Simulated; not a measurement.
# Ionisation of W: one atom, several choices of relativity

Aim: the ionisation energy of W ([Xe] 4f14 5d4 6s2) to W⁺ ([Xe] 4f14 5d4 6s1) for each choice of relativity, and which comes nearest the tabulated value.

Program: a radial shooting solver on a logarithmic mesh, Libxc functionals. Level of theory: Kohn-Sham, BLYP, spin-unpolarised, spherical densities. These are calculated values, not measurements, unless marked.

## Step 1: What is computed

```
element       : tungsten (Z = 74)
charge        : 0
electrons     : 74
configuration : [Xe] 4f14 5d4 6s2
ion           : W⁺, [Xe] 4f14 5d4 6s1
choices       : non-relativistic; scalar-relativistic; Dirac, 2j+1 shares; Dirac, low j first; scalar-relativistic, finite nucleus; Dirac, 2j+1 shares, finite nucleus; Dirac, c × 3; Dirac, c × 1.5; Dirac, c × 2
```

## Step 2: non-relativistic: W

The run's settings:

```text
Z 74
configuration [Xe] 4f14 5d4 6s2 6p0 7s0
relativity non-relativistic
functional b88,lyp
spin unpolarised
nucleus point
```

## Step 3: non-relativistic: W⁺

The run's settings:

```text
Z 74
configuration [Xe] 4f14 5d4 6s1
relativity non-relativistic
functional b88,lyp
spin unpolarised
nucleus point
```

## Step 4: scalar-relativistic: W

The run's settings:

```text
Z 74
configuration [Xe] 4f14 5d4 6s2 6p0 7s0
relativity scalar-relativistic
functional b88,lyp
spin unpolarised
nucleus point
c 137.035999084
```

## Step 5: scalar-relativistic: W⁺

The run's settings:

```text
Z 74
configuration [Xe] 4f14 5d4 6s1
relativity scalar-relativistic
functional b88,lyp
spin unpolarised
nucleus point
c 137.035999084
```

## Step 6: Dirac, 2j+1 shares: W

The run's settings:

```text
Z 74
configuration [Xe] 4f14 5d4 6s2 6p0 7s0
relativity Dirac
functional b88,lyp
spin unpolarised
j_filling average
nucleus point
c 137.035999084
```

## Step 7: Dirac, 2j+1 shares: W⁺

The run's settings:

```text
Z 74
configuration [Xe] 4f14 5d4 6s1
relativity Dirac
functional b88,lyp
spin unpolarised
j_filling average
nucleus point
c 137.035999084
```

## Step 8: Dirac, low j first: W

The run's settings:

```text
Z 74
configuration [Xe] 4f14 5d4 6s2 6p0 7s0
relativity Dirac
functional b88,lyp
spin unpolarised
j_filling energy
nucleus point
c 137.035999084
```

## Step 9: Dirac, low j first: W⁺

The run's settings:

```text
Z 74
configuration [Xe] 4f14 5d4 6s1
relativity Dirac
functional b88,lyp
spin unpolarised
j_filling energy
nucleus point
c 137.035999084
```

## Step 10: scalar-relativistic, finite nucleus: W

The run's settings:

```text
Z 74
configuration [Xe] 4f14 5d4 6s2 6p0 7s0
relativity scalar-relativistic
functional b88,lyp
spin unpolarised
nucleus finite rms 5.3658 fm
c 137.035999084
```

## Step 11: scalar-relativistic, finite nucleus: W⁺

The run's settings:

```text
Z 74
configuration [Xe] 4f14 5d4 6s1
relativity scalar-relativistic
functional b88,lyp
spin unpolarised
nucleus finite rms 5.3658 fm
c 137.035999084
```

## Step 12: Dirac, 2j+1 shares, finite nucleus: W

The run's settings:

```text
Z 74
configuration [Xe] 4f14 5d4 6s2 6p0 7s0
relativity Dirac
functional b88,lyp
spin unpolarised
j_filling average
nucleus finite rms 5.3658 fm
c 137.035999084
```

## Step 13: Dirac, 2j+1 shares, finite nucleus: W⁺

Settings, as their differences from step 12:

```diff
@@ -1,3 +1,3 @@
 Z 74
-configuration [Xe] 4f14 5d4 6s2 6p0 7s0
+configuration [Xe] 4f14 5d4 6s1
 relativity Dirac
```

## Step 14: Dirac, c × 3: W

The run's settings:

```text
Z 74
configuration [Xe] 4f14 5d4 6s2 6p0 7s0
relativity Dirac
functional b88,lyp
spin unpolarised
j_filling average
nucleus point
c 411.108
```

## Step 15: Dirac, c × 3: W⁺

The run's settings:

```text
Z 74
configuration [Xe] 4f14 5d4 6s1
relativity Dirac
functional b88,lyp
spin unpolarised
j_filling average
nucleus point
c 411.108
```

## Step 16: Dirac, c × 1.5: W

The run's settings:

```text
Z 74
configuration [Xe] 4f14 5d4 6s2 6p0 7s0
relativity Dirac
functional b88,lyp
spin unpolarised
j_filling average
nucleus point
c 205.554
```

## Step 17: Dirac, c × 1.5: W⁺

The run's settings:

```text
Z 74
configuration [Xe] 4f14 5d4 6s1
relativity Dirac
functional b88,lyp
spin unpolarised
j_filling average
nucleus point
c 205.554
```

## Step 18: Dirac, c × 2: W

The run's settings:

```text
Z 74
configuration [Xe] 4f14 5d4 6s2 6p0 7s0
relativity Dirac
functional b88,lyp
spin unpolarised
j_filling average
nucleus point
c 274.072
```

## Step 19: Dirac, c × 2: W⁺

The run's settings:

```text
Z 74
configuration [Xe] 4f14 5d4 6s1
relativity Dirac
functional b88,lyp
spin unpolarised
j_filling average
nucleus point
c 274.072
```

Q: Predict the outcome of this session. Wanted: for each run, relativity; E(W); Δ-SCF; −ε(HOMO); <r> HOMO; error.

**Answer**, as computed:

| relativity | E(W) (hartree) | Δ-SCF (eV) | −ε(HOMO) (eV) | <r> HOMO (bohr) | error (eV) |
| --- | --- | --- | --- | --- | --- |
| non-relativistic | -15291.9786 | 7.602 | 4.641 | 3.533 | -0.26 |
| scalar-relativistic | -16143.4633 | 8.815 | 4.337 | 2.079 | +0.95 |
| Dirac, 2j+1 shares | -16166.8348 | 8.819 | 4.059 | 2.124 | +0.95 |
| Dirac, low j first | -16166.8981 | 8.702 | 4.504 | 2.047 | +0.84 |
| scalar-relativistic, finite nucleus | -16140.9357 | 8.812 | 4.339 | 2.079 | +0.95 |
| Dirac, 2j+1 shares, finite nucleus | -16164.2837 | 8.816 | 4.061 | 2.123 | +0.95 |
| Dirac, c × 3 | -15376.6476 | 7.708 | 4.721 | 3.498 | -0.16 |
| Dirac, c × 1.5 | -15647.3269 | 8.064 | 4.933 | 2.039 | +0.20 |
| Dirac, c × 2 | -15486.2455 | 7.849 | 4.829 | 3.453 | -0.01 |

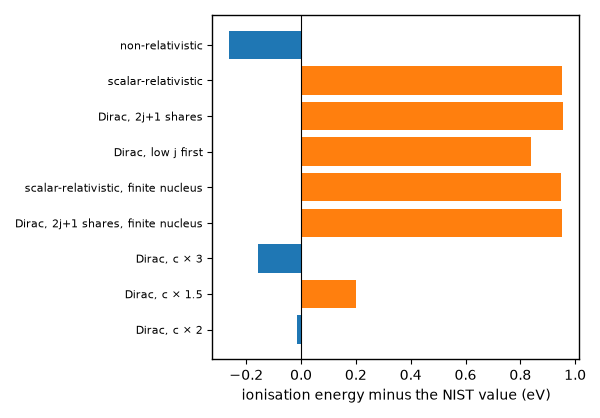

Each choice against the tabulated value.

The NIST Atomic Spectra Database lists 7.864 eV (measured). The smallest miss is that of non-relativistic (-0.26 eV), the largest that of Dirac, 2j+1 shares (+0.95 eV). A non-relativistic run comes nearest only by cancelling errors. Runs with a scaled speed of light are not ranked. The ionisation energies span 1.22 eV, the total energies of W 23808 eV (scaled speeds of light included): most of the change in the total cancels in the difference. From the non-relativistic level to Dirac, 2j+1 shares, finite nucleus the 1s level goes from -63757 to -69379 eV and the ionisation energy moves by +1.21 eV. Levels marked c × scale the speed of light and are no model of nature. Spin polarisation and multiplet splitting of open shells are left out at every level. The highest level changes shell from one choice to another, so −ε(HOMO) and Δ-SCF need not concern the same electron.

**Sources of the measured values.**

NIST Atomic Spectra Database reports: ionisation energy of W 7.86403 eV.

Time and hardware: 18 timed runs behind this needed 0.12 to 0.2 s of wall time each (median 0.18 s), on one thread (processor not recorded).
